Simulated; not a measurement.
# Charge state −2 of Ir_Mo in Na2MoO4 (Fd-3m)

How does the lattice of Na2MoO4 (Fd-3m) respond to Ir_Mo at charge −2, and which states lie at the filling edge? The model is a cell of 56 host atoms with 1 Mo taken out and 1 Ir put in.

Method: plane-wave PAW DFT, PBEsol; relaxation and single points of a defect supercell at fixed charge in a uniform background.

### Step 1. Set-up

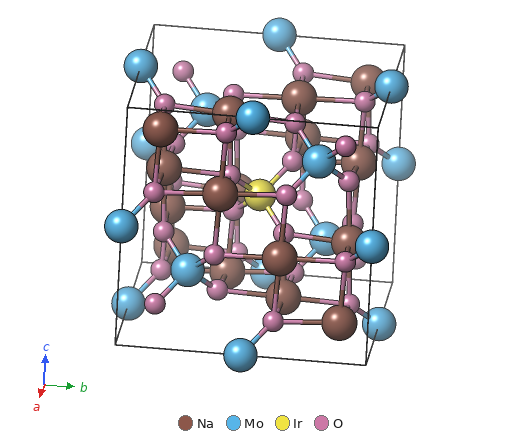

The cell as given, slightly off an axis (sodium brown, molybdenum blue, iridium yellow, oxygen pink). Some periodic images of atoms are drawn too.

The cell holds 56 atoms: 16 Na, 7 Mo, 1 Ir and 32 O. Its edges and angles: a = 9.086 Å, b = 9.086 Å, c = 9.086 Å, α = 90.0°, β = 90.0°, γ = 90.0°. It derives from Na2MoO4 (space group Fd-3m). Nearest the centre at fractional (0.500, 0.500, 0.500): Ir20 at 0.00 Å, O30 at 1.77 Å, O39 at 1.77 Å, O36 at 1.77 Å, O49 at 1.77 Å, O26 at 3.74 Å, O27 at 3.74 Å, O25 at 3.74 Å. The cell carries charge −2.

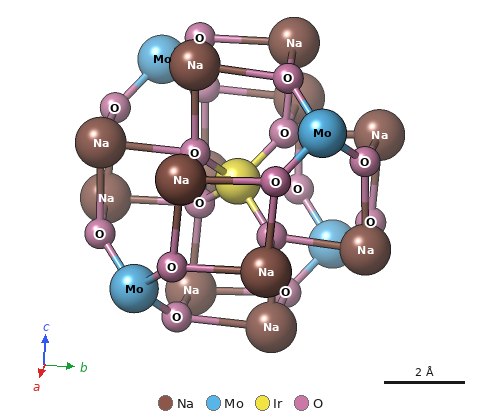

The atoms within 5 Å of the centre.

Screening for the image-charge correction: ε∞ = 2.94, ε0 = 6.43, from a response run on this crystal (DFPT, PBEsol) at that run's own cell.

The cell's shortest repeat is 9.1 Å.

The run is spin-polarised, with the moment locked to 1 μB.

### Step 2. Relaxation, PBEsol

Random displacements of about 0.05 Å break the site symmetry at the start, so that the relaxation can reach a distorted minimum if there is one. Forces are taken at the zone centre alone. The cell holds 2 electrons more than the neutral one, with a uniform background that keeps it neutral on the whole. The electron count is odd, so at least one spin is unpaired; this run locks the moment at 1 μB.

Input file qm2_M1.relax_smeared/input.yaml:

```yaml
crystal:
  lattice:
    - [9.08573038, 0.0, 0.0]
    - [0.0, 9.08573038, 0.0]
    - [0.0, 0.0, 9.08573038]
  atoms:
    - { symbol: Na, position: [0.125, 0.125, 0.125] }
    - { symbol: Na, position: [0.125, 0.625, 0.625] }
    - { symbol: Na, position: [0.625, 0.125, 0.625] }
    - { symbol: Na, position: [0.625, 0.625, 0.125] }
    - { symbol: Na, position: [0.125, 0.375, 0.375] }
    - { symbol: Na, position: [0.125, 0.875, 0.875] }
    - { symbol: Na, position: [0.625, 0.375, 0.875] }
    - { symbol: Na, position: [0.625, 0.875, 0.375] }
    - { symbol: Na, position: [0.375, 0.375, 0.125] }
    - { symbol: Na, position: [0.375, 0.875, 0.625] }
    - { symbol: Na, position: [0.875, 0.375, 0.625] }
    - { symbol: Na, position: [0.875, 0.875, 0.125] }
    - { symbol: Na, position: [0.375, 0.125, 0.375] }
    - { symbol: Na, position: [0.375, 0.625, 0.875] }
    - { symbol: Na, position: [0.875, 0.125, 0.875] }
    - { symbol: Na, position: [0.875, 0.625, 0.375] }
    - { symbol: Mo, position: [0.0, 0.0, 0.5] }
    - { symbol: Mo, position: [0.0, 0.5, 0.0] }
    - { symbol: Mo, position: [0.5, 0.0, 0.0] }
    - { symbol: Mo, position: [0.5, 0.5, 0.5] }
    - { symbol: Mo, position: [0.25, 0.25, 0.75] }
    - { symbol: Mo, position: [0.25, 0.75, 0.25] }
    - { symbol: Mo, position: [0.75, 0.25, 0.25] }
    - { symbol: Mo, position: [0.75, 0.75, 0.75] }
    - { symbol: O, position: [0.36275759, 0.36275759, 0.86275759] }
    - { symbol: O, position: [0.36275759, 0.86275759, 0.36275759] }
    - { symbol: O, position: [0.86275759, 0.36275759, 0.36275759] }
    - { symbol: O, position: [0.86275759, 0.86275759, 0.86275759] }
    - { symbol: O, position: [0.38724241, 0.11275759, 0.11275759] }
    - { symbol: O, position: [0.38724241, 0.61275759, 0.61275759] }
    - { symbol: O, position: [0.88724241, 0.11275759, 0.61275759] }
    - { symbol: O, position: [0.88724241, 0.61275759, 0.11275759] }
    - { symbol: O, position: [0.11275759, 0.11275759, 0.38724241] }
    - { symbol: O, position: [0.11275759, 0.61275759, 0.88724241] }
    - { symbol: O, position: [0.61275759, 0.11275759, 0.88724241] }
    - { symbol: O, position: [0.61275759, 0.61275759, 0.38724241] }
    - { symbol: O, position: [0.11275759, 0.38724241, 0.11275759] }
    - { symbol: O, position: [0.11275759, 0.88724241, 0.61275759] }
    - { symbol: O, position: [0.61275759, 0.38724241, 0.61275759] }
    - { symbol: O, position: [0.61275759, 0.88724241, 0.11275759] }
    - { symbol: O, position: [0.13724241, 0.13724241, 0.86275759] }
    - { symbol: O, position: [0.13724241, 0.63724241, 0.36275759] }
    - { symbol: O, position: [0.63724241, 0.13724241, 0.36275759] }
    - { symbol: O, position: [0.63724241, 0.63724241, 0.86275759] }
    - { symbol: O, position: [0.13724241, 0.36275759, 0.63724241] }
    - { symbol: O, position: [0.13724241, 0.86275759, 0.13724241] }
    - { symbol: O, position: [0.63724241, 0.36275759, 0.13724241] }
    - { symbol: O, position: [0.63724241, 0.86275759, 0.63724241] }
    - { symbol: O, position: [0.38724241, 0.38724241, 0.38724241] }
    - { symbol: O, position: [0.38724241, 0.88724241, 0.88724241] }
    - { symbol: O, position: [0.88724241, 0.38724241, 0.88724241] }
    - { symbol: O, position: [0.88724241, 0.88724241, 0.38724241] }
    - { symbol: O, position: [0.36275759, 0.13724241, 0.63724241] }
    - { symbol: O, position: [0.36275759, 0.63724241, 0.13724241] }
    - { symbol: O, position: [0.86275759, 0.13724241, 0.13724241] }
    - { symbol: O, position: [0.86275759, 0.63724241, 0.63724241] }
  supercell: [1, 1, 1]
  defects: [{ substitution: { at: 19, symbol: Ir } }]
total_charge: -2
basis:
  ecutwfc: 420
  xc_grid: 2
hamiltonian:
  xc: pbesol
kpoints:
  mp_grid: { grid: [1, 1, 1] }
magnetization:
  spin_polarized: true
  initial_magnetization: 1
  spin_locking: { lock_magnetization: hard }
scf:
  occupations: { method: fermi_dirac, width: 0.01 }
  max_iter: 80
output:
  forces: true
  charged_corrections: { epsilon: 2.94, static_epsilon: 6.43 }
relax:
  f_tol: 0.01
  max_steps: 80
  random_displacement: { amplitude: 0.05, seed: 1592 }
checkpoint:
  write: "../qm2_M1.relax_smeared.run"
  compress: false
  write_wavefunctions: true
  write_every: 100000
```

Command:

```sh
$ dft run input.yaml --threads 4 --pin off --max-ram 7536MiB --backend cpu --events-out ev --progress --plain --runs-dir out
```

Numbers of over 12 decimals in the logs are rounded to 6 here.

Output:

```text
[... repeated set-up lines and file paths are left out, and long positions are rounded to six places ...]
Engine: dft, aarch64-unknown-linux-gnu
Pseudopotentials: kind: paw
Pseudopotential: Na, paw, valence charge 9, recommended cutoff 420 eV (normal), Na.paw
Pseudopotential: Mo, paw, valence charge 14, recommended cutoff 420 eV (normal), Mo.paw
Pseudopotential: Ir, paw, valence charge 17, recommended cutoff 420 eV (normal), Ir.paw
Pseudopotential: O, paw, valence charge 6, recommended cutoff 420 eV (normal), O.paw
Functional definition: PBEsol
  exchange = pbesol_x
  correlation = pbesol_c
Crystal: 56 atoms, lattice volume = 750.032 Å³
Basis set: ecut = 420 eV, 14771 PW (Γ), exchange–correlation on 128×128×128 points (8 copies of the dense FFT grid, shifted against one another)
Bands: 283, of which v1, the nominal top of the filled ones, is band 227 counted from 1 (226 counted from 0)
Symmetry: 1 space group operations
k-points: 1
Non-local potential: Na, projectors of the file, l = 0: 3, l = 1: 2, l = 2: 1
Non-local potential: Mo, projectors of the file, l = 0: 3, l = 1: 2, l = 2: 2, l = 3: 1
Non-local potential: Ir, projectors of the file, l = 0: 3, l = 1: 2, l = 2: 2, l = 3: 1
Non-local potential: O, projectors of the file, l = 0: 2, l = 1: 2, l = 2: 1
PAW form: soft (Blöchl's): semilocal exchange-correlation on the pseudo side does not see the compensation charge
PAW frozen core: Na, regenerated for the run's functional, and the local potential with it (the file was generated under x = pbe(κ = 0.804, μ = 0.219515), c = pbe(β = 0.066725))
PAW frozen core: Mo, regenerated for the run's functional, and the local potential with it (the file was generated under x = pbe(κ = 0.804, μ = 0.219515), c = pbe(β = 0.066725))
PAW frozen core: Ir, regenerated for the run's functional, and the local potential with it (the file was generated under x = pbe(κ = 0.804, μ = 0.219515), c = pbe(β = 0.066725))
PAW frozen core: O, regenerated for the run's functional, and the local potential with it (the file was generated under x = pbe(κ = 0.804, μ = 0.219515), c = pbe(β = 0.066725))
PAW one-centre angular grid: Na, 110 points (default); XC on 64 Gauss nodes
PAW one-centre angular grid: Mo, 590 points (default); XC on 64 Gauss nodes
PAW one-centre angular grid: Ir, 590 points (default); XC on 64 Gauss nodes
PAW one-centre angular grid: O, 110 points (default); XC on 64 Gauss nodes
Initial density: superposition of atomic densities (chi_scale 0.1, normalization cell, long waves kept (reshape's long-wave potential 0.19 eV rms))
Starting moments: Σ|m| = 1 μB on 56 of 56 sites
Initial wavefunctions: pseudopotential atomic-orbital guess
Functional: x = pbesol(κ = 0.804, μ = 0.123457), c = pbesol(β = 0.046)
SCF iter   1: F=—  HF=-87625.363587 eV  |F-HF|=—  |Δ(HF+E_count)|=         —  Δρ=4.44e-2 (↑4.34e-2 ↓4.44e-2)  dr2=1.05e2  dr2_m=8.25e-2  M=1.000 μB ∫|m|=1.024 μB  β_m=0.30  ethr=3.10e-3  ⟨swp⟩=6.0  Hψ=2008  notcnv=0
preconditioner: auto → Kerker (q_TF=auto, 2.508 Å⁻¹)  [metal: Δε(μ)=0.020 eV  Ē_g=11.595 eV  σ=0.010 eV  W_gap=0.47  n_scr=202 (ndim 8)  ℏωp=21.9 eV  f_vac=0.000  D(μ)=39.04/eV (n_scr^D=364)]
spin=Collinear: Kerker preconditioning applied to the charge; magnetization (m = ρ↑ − ρ↓) channel mixes plain (no charge-response kernel on spin).
SCF iter   2: F=—  HF=-87634.680098 eV  |F-HF|=—  |Δ(HF+E_count)|=    9.32e0  Δρ=3.19e-2 (↑3.12e-2 ↓3.19e-2)  dr2=6.59e1  dr2_m=7.66e-2  M=1.000 μB ∫|m|=1.024 μB  β_m=0.65  ethr=3.10e-3  ⟨swp⟩=2.0  Hψ=994  notcnv=0  defer=98
SCF iter   3: F=—  HF=-87652.848066 eV  |F-HF|=—  |Δ(HF+E_count)|=    1.82e1  Δρ=1.37e-2 (↑1.18e-2 ↓1.37e-2)  dr2=9.69e0  dr2_m=1.85e-1  M=1.000 μB ∫|m|=1.097 μB  β_m=0.74  ethr=3.10e-3  ⟨swp⟩=3.0  Hψ=1088  notcnv=0  defer=94
SCF iter   4: F=—  HF=-87651.449514 eV  |F-HF|=—  |Δ(HF+E_count)|=    1.40e0  Δρ=7.06e-3 (↑7.06e-3 ↓5.60e-3)  dr2=2.43e0  dr2_m=5.31e-2  M=1.000 μB ∫|m|=1.115 μB  β_m=0.87  ethr=2.14e-3  ⟨swp⟩=2.5  Hψ=1092  notcnv=0  defer=89
SCF iter   5: F=—  HF=-87651.728933 eV  |F-HF|=—  |Δ(HF+E_count)|=   2.79e-1  Δρ=2.97e-3 (↑2.97e-3 ↓2.72e-3)  dr2=5.64e-1  dr2_m=2.71e-3  M=1.000 μB ∫|m|=1.075 μB  β_m=0.93  ethr=5.36e-4  ⟨swp⟩=4.0  Hψ=1015  notcnv=0  defer=89
SCF iter   6: F=—  HF=-87651.623481 eV  |F-HF|=—  |Δ(HF+E_count)|=   1.05e-1  Δρ=1.83e-3 (↑1.83e-3 ↓1.40e-3)  dr2=1.23e-1  dr2_m=3.41e-3  M=1.000 μB ∫|m|=1.095 μB  β_m=0.97  ethr=1.25e-4  ⟨swp⟩=3.0  Hψ=843  notcnv=0  defer=89
SCF iter   7: F=—  HF=-87651.646539 eV  |F-HF|=—  |Δ(HF+E_count)|=         —  Δρ=1.50e-3 (↑1.50e-3 ↓1.01e-3)  dr2=4.10e-2  dr2_m=3.92e-3  M=1.000 μB ∫|m|=1.101 μB  β_m=0.97  ethr=2.71e-5  ⟨swp⟩=3.5  Hψ=1413  notcnv=0  defer=90
SCF iter   8: F=—  HF=-87651.648950 eV  |F-HF|=—  |Δ(HF+E_count)|=   2.41e-3  Δρ=1.54e-3 (↑1.54e-3 ↓6.15e-4)  dr2=4.54e-2  dr2_m=3.24e-3  M=1.000 μB ∫|m|=1.096 μB  β_m=0.75  ethr=9.06e-6  ⟨swp⟩=4.0  Hψ=1037  notcnv=0  defer=90
SCF iter   9: F=—  HF=-87651.649442 eV  |F-HF|=—  |Δ(HF+E_count)|=   4.92e-4  Δρ=3.92e-4 (↑3.92e-4 ↓1.79e-4)  dr2=3.09e-3  dr2_m=2.77e-4  M=1.000 μB ∫|m|=1.093 μB  β_m=0.75  ethr=9.06e-6  ⟨swp⟩=3.5  Hψ=999  notcnv=0  defer=90
SCF iter  10: F=—  HF=-87651.650290 eV  |F-HF|=—  |Δ(HF+E_count)|=   8.48e-4  Δρ=1.84e-4 (↑1.84e-4 ↓9.94e-5)  dr2=7.57e-4  dr2_m=4.77e-5  M=1.000 μB ∫|m|=1.091 μB  β_m=0.72  ethr=6.82e-7  ⟨swp⟩=2.5  Hψ=956  notcnv=0  defer=90
SCF iter  11: F=—  HF=-87651.650512 eV  |F-HF|=—  |Δ(HF+E_count)|=   2.22e-4  Δρ=8.62e-5 (↑8.62e-5 ↓4.40e-5)  dr2=1.52e-4  dr2_m=1.06e-5  M=1.000 μB ∫|m|=1.091 μB  β_m=0.71  ethr=1.67e-7  ⟨swp⟩=2.0  Hψ=768  notcnv=0  defer=90
SCF iter  12: F=—  HF=-87651.650568 eV  |F-HF|=—  |Δ(HF+E_count)|=   5.57e-5  Δρ=2.87e-5 (↑2.87e-5 ↓2.04e-5)  dr2=2.01e-5  dr2_m=9.21e-7  M=1.000 μB ∫|m|=1.090 μB  β_m=0.72  ethr=3.36e-8  ⟨swp⟩=2.0  Hψ=789  notcnv=0  defer=90
SCF iter  13: F=—  HF=-87651.650581 eV  |F-HF|=—  |Δ(HF+E_count)|=   1.27e-5  Δρ=9.93e-6 (↑9.93e-6 ↓7.98e-6)  dr2=2.85e-6  dr2_m=6.52e-8  M=1.000 μB ∫|m|=1.090 μB  β_m=0.75  ethr=4.44e-9  ⟨swp⟩=2.0  Hψ=786  notcnv=0  defer=90
SCF iter  14: F=—  HF=-87651.650583 eV  |F-HF|=—  |Δ(HF+E_count)|=   2.05e-6  Δρ=6.57e-6 (↑6.57e-6 ↓2.81e-6)  dr2=9.47e-7  dr2_m=6.69e-8  M=1.000 μB ∫|m|=1.090 μB  β_m=0.71  ethr=6.29e-10  ⟨swp⟩=2.0  Hψ=927  notcnv=0  defer=90
SCF iter  15: F=—  HF=-87651.650583 eV  |F-HF|=—  |Δ(HF+E_count)|=   2.03e-7  Δρ=4.31e-6 (↑4.31e-6 ↓1.71e-6)  dr2=2.91e-7  dr2_m=2.82e-8  M=1.000 μB ∫|m|=1.090 μB  β_m=0.62  ethr=2.09e-10  ⟨swp⟩=2.0  Hψ=749  notcnv=0  defer=90
[...]
relax step   3: F+E_penalty+E_count = -87653.13681387 eV  Δ(F+E_penalty+E_count) = -1.520e-1 eV  max|allowed force component| = 4.216e-1 eV/Å  Δτ_max = 0.1249 Å  (11 SCF iters, dr2 threshold 3.69e-5 eV, accepted)
relax step   4: F+E_penalty+E_count = -87653.16255798 eV  Δ(F+E_penalty+E_count) = -2.574e-2 eV  max|allowed force component| = 3.327e-1 eV/Å  Δτ_max = 0.0766 Å  (15 SCF iters, dr2 threshold 1.11e-5 eV, accepted)
relax step   5: F+E_penalty+E_count = -87653.19651355 eV  Δ(F+E_penalty+E_count) = -3.396e-2 eV  max|allowed force component| = 2.964e-1 eV/Å  Δτ_max = 0.0389 Å  (8 SCF iters, dr2 threshold 3.33e-5 eV, accepted)
relax step   6: F+E_penalty+E_count = -87653.21867413 eV  Δ(F+E_penalty+E_count) = -2.216e-2 eV  max|allowed force component| = 5.174e-1 eV/Å  Δτ_max = 0.1543 Å  (8 SCF iters, dr2 threshold 5.47e-5 eV, accepted)
relax step   7: F+E_penalty+E_count = -87653.22597155 eV  Δ(F+E_penalty+E_count) = -7.297e-3 eV  max|allowed force component| = 4.057e-1 eV/Å  Δτ_max = 0.1319 Å  (11 SCF iters, dr2 threshold 1.00e-4 eV, accepted)
relax step   8: F+E_penalty+E_count = -87653.28045562 eV  Δ(F+E_penalty+E_count) = -5.448e-2 eV  max|allowed force component| = 2.962e-1 eV/Å  Δτ_max = 0.0665 Å  (6 SCF iters, dr2 threshold 1.00e-4 eV, accepted)
relax step   9: F+E_penalty+E_count = -87653.27277403 eV  Δ(F+E_penalty+E_count) = +7.682e-3 eV  max|allowed force component| = 2.332e-1 eV/Å  Δτ_max = 0.0623 Å  (6 SCF iters, dr2 threshold 4.68e-5 eV, rejected (line search))
relax step  10: F+E_penalty+E_count = -87653.29386591 eV  Δ(F+E_penalty+E_count) = -1.341e-2 eV  max|allowed force component| = 8.503e-2 eV/Å  Δτ_max = 0.0303 Å  (10 SCF iters, accepted)
relax step  11: F+E_penalty+E_count = -87653.29882397 eV  Δ(F+E_penalty+E_count) = -4.958e-3 eV  max|allowed force component| = 7.190e-2 eV/Å  Δτ_max = 0.0264 Å  (8 SCF iters, dr2 threshold 5.96e-7 eV, accepted)
relax step  12: F+E_penalty+E_count = -87653.29889285 eV  Δ(F+E_penalty+E_count) = -6.888e-5 eV  max|allowed force component| = 7.354e-2 eV/Å  Δτ_max = 0.0012 Å  (5 SCF iters, dr2 threshold 4.26e-7 eV, accepted)
relax step  13: F+E_penalty+E_count = -87653.29964716 eV  Δ(F+E_penalty+E_count) = -7.543e-4 eV  max|allowed force component| = 3.025e-2 eV/Å  Δτ_max = 0.0127 Å  (5 SCF iters, dr2 threshold 3.87e-6 eV, accepted)
relax step  14: F+E_penalty+E_count = -87653.29999452 eV  Δ(F+E_penalty+E_count) = -3.474e-4 eV  max|allowed force component| = 8.393e-3 eV/Å  Δτ_max = 0.0061 Å  (8 SCF iters, dr2 threshold 1.55e-7 eV, accepted)
iter 1 solved again at ethr=1.00e-12 eV; its pass at ethr=3.10e-3 eV (dr2=1.42e-9 eV) is discarded
SCF iter   1: F=—  HF=-87653.299995 eV  |F-HF|=—  |Δ(HF+E_count)|=         —  Δρ=2.06e-7 (↑1.91e-7 ↓2.06e-7)  dr2=1.42e-9  dr2_m=8.15e-12  M=1.000 μB ∫|m|=1.100 μB  β_m=0.65  ethr=1.00e-12  ⟨swp⟩=2.0  Hψ=1973  notcnv=0  defer=81
SCF iter   2: F=-87653.299995 eV  HF=-87653.299995 eV  |F-HF|=6.69e-9  |Δ(HF+E_count)|=   3.46e-9  Δρ=3.64e-7 (↑3.64e-7 ↓3.57e-7)  dr2=7.55e-9  dr2_m=1.74e-11  M=1.000 μB ∫|m|=1.100 μB  ethr=1.00e-12  ⟨swp⟩=1.0  Hψ=1339  notcnv=0
SCF 15 converged in 2 iterations: F = -87653.299995 eV  dr2 = 7.55e-9
relax step  15: F+E_penalty+E_count = -87653.29999453 eV  Δ(F+E_penalty+E_count) = -7.392e-9 eV  max|allowed force component| = 8.394e-3 eV/Å  Δτ_max = 0.0000 Å  (2 SCF iters, accepted)
NSCF: frozen V_eff on 1 k-points
the band table was solved once a step of the walk had ended and its energy, with any forces and stress, was formed, with the checks that follow a solve (2054 applications of the Hamiltonian). They found nothing against the state; [...]
SCF converged after 2 iterations
Magnetization: 1.0000 μB (227.0000 up, 226.0000 down)
Absolute magnetization: 1.1055 μB (∫|ρ↑−ρ↓|, with the PAW one-centre terms)
Spin contamination: 0.0051 ħ² per cell (⟨S²⟩ above its minimum at these occupations)
Per-site moments (μB) at R_I (Å): [(0.000350714, 0.973464), (1.0495203697453726e-5, 0.937740), (0.0030909, 0.918935), [... 53 left out ...]
Free energy (F): -87653.299995 eV
Harris-Foulkes:  -87653.299995 eV  (|F-HF|=6.69e-9)
Internal energy: -87653.299995 eV  (E = F + TS)
E sigma→0 (E₀):  -87653.299995 eV
Fermi energy:    8.283458 (↑ 8.285874, ↓ 8.235436) eV
--- Per-component energies (eV) ---
  E_band       = -5640.284065
  E_kinetic    = 11224.638559
  E_local      = -42423.881840  (includes V_loc(G=0)·N_el)
  E_nonlocal   = 4485.473715
  E_hartree    = 14878.882111
  E_xc         = -4488.546558
  E_vxc        = -5682.432554  (∫ρ·V_xc dr)
  E_paw        = -40015.721251  (= ΣΔE_a)
  E_vpaw       = -3001.925466  (= ΣTr[D̂ρ^β])
  E_aug_tail   = 0.079470  (compensation charges beyond the density's cutoff)
  E_ewald      = -31317.958894
  E_core_change = 3.734693  (= ΣΔE_core)
  E_smearing   = -0.000000  (= −TS)
  E_closure    = -0.000000  (closes the sum)
  E_deformation_potential = -27.965413  (in the stress; not in F)
  Σ components = -87653.299995   (vs F -87653.299995, Δ=0.00e0)
--- Forces (eV/Å), atoms counted from 1 ---
  atom   1  Na    -0.00030490     0.00143973    -0.00078522
  atom   2  Na    -0.00027015    -0.00133388     0.00057315
  [... 17 atoms left out ...]
  atom  20  Ir     0.00055662    -0.00133696     0.00233464
  [... 4 atoms left out ...]
  atom  25  O     -0.00119902    -0.00180098    -0.00184167
  atom  26  O     -0.00553570    -0.00369996    -0.00538908
  atom  27  O     -0.00079099    -0.00112424     0.00041952
  [... 2 atoms left out ...]
  atom  30  O     -0.00025699     0.00228395     0.00433451
  [... 5 atoms left out ...]
  atom  36  O      0.00413013     0.00092570    -0.00233282
  [... 2 atoms left out ...]
  atom  39  O     -0.00498670     0.00489235    -0.00470612
  [... 8 atoms left out ...]
  atom  48  O     -0.00005224    -0.00208605    -0.00058476
  atom  49  O     -0.00220546    -0.00428722    -0.00193622
  [... 6 atoms left out ...]
  atom  56  O     -0.00053736     0.00015948     0.00126556
  max |Σ_I F_I| component: 1.56e-5 eV/Å
--- Charged-cell corrections in eV (Makov–Payne, q = -2.000 e, ε = 6.430) ---
  F (periodic)     = -87653.299995  (uncorrected; the corrections below are reported, never added to it)
  E_corr1          = +1.398672  (monopole, q²α_M/2εL)
  F Makov-Payne    = -87651.901323  (F + E_corr1; no measured alignment; for a localised charge, not one spread in a band: unchecked)
  no potential alignment in this run, which stands beside a crystal: run the host's input off dft write-host-input, and read the two finished runs by dft place-levels (neither reads a slab, a wire or a sheet, whose cell leaves a vacuum)
--- Band table (eV) ---
  k-point 0 ↑: bands = ["-85.4409", "-56.1618", "-56.1617", "-56.1615", [... 275 left out ...] "14.2546", "14.2547", "14.2800", "14.3791"]
  k-point 0 ↓: bands = ["-85.2809", "-56.1634", "-56.1633", "-56.1630", [... 275 left out ...] "14.2635", "14.2636", "14.3203", "14.3950"]
--- Relaxed structure (15 steps of the walk, 14 accepted, 0 SCFs on fresh bases) ---
  F+E_penalty+E_count = -87653.29999453 eV   max|allowed force component| = 8.394e-3 eV/Å
  atoms:
    - { symbol: Na, position: [0.126552, 0.122164, 0.126887] }
    - { symbol: Na, position: [0.130357, 0.622145, 0.625411] }
    [... 17 atoms left out ...]
    - { symbol: Ir, position: [0.475609, 0.524024, 0.475921] }
    [... 4 atoms left out ...]
    - { symbol: O, position: [0.355023, 0.357554, 0.869778] }
    - { symbol: O, position: [0.364733, 0.867173, 0.365073] }
    - { symbol: O, position: [0.869513, 0.357540, 0.355295] }
    [... 2 atoms left out ...]
    - { symbol: O, position: [0.380522, 0.619026, 0.628735] }
    [... 5 atoms left out ...]
    - { symbol: O, position: [0.628468, 0.619056, 0.380942] }
    [... 2 atoms left out ...]
    - { symbol: O, position: [0.610258, 0.389343, 0.610531] }
    [... 8 atoms left out ...]
    - { symbol: O, position: [0.640468, 0.869543, 0.640855] }
    - { symbol: O, position: [0.380641, 0.371143, 0.380915] }
    [... 6 atoms left out ...]
    - { symbol: O, position: [0.869439, 0.644626, 0.642387] }
```

The job ended after 2.4 min (4 threads of Arm Neoverse V2, shared host; peak memory 1.6 GiB).

(Part 1 of 2 ends here.)

[Logs are printed without paths, hosts, clocks, repeated set-up lines and the standing remarks that a program may print on its own settings, such as how far it seeks lower states.]

[Hosts, paths, dates, database ids (printed as entryN), source tags and the programs' standing remarks are cut or masked in the printed files.]

[A defect's name tells the site on which it was built; relaxed atoms can leave that site.]

[For some hosts the program warned that the k-mesh of the response run may be too coarse for force constants and the static dielectric constant; such warnings are not shown here.]
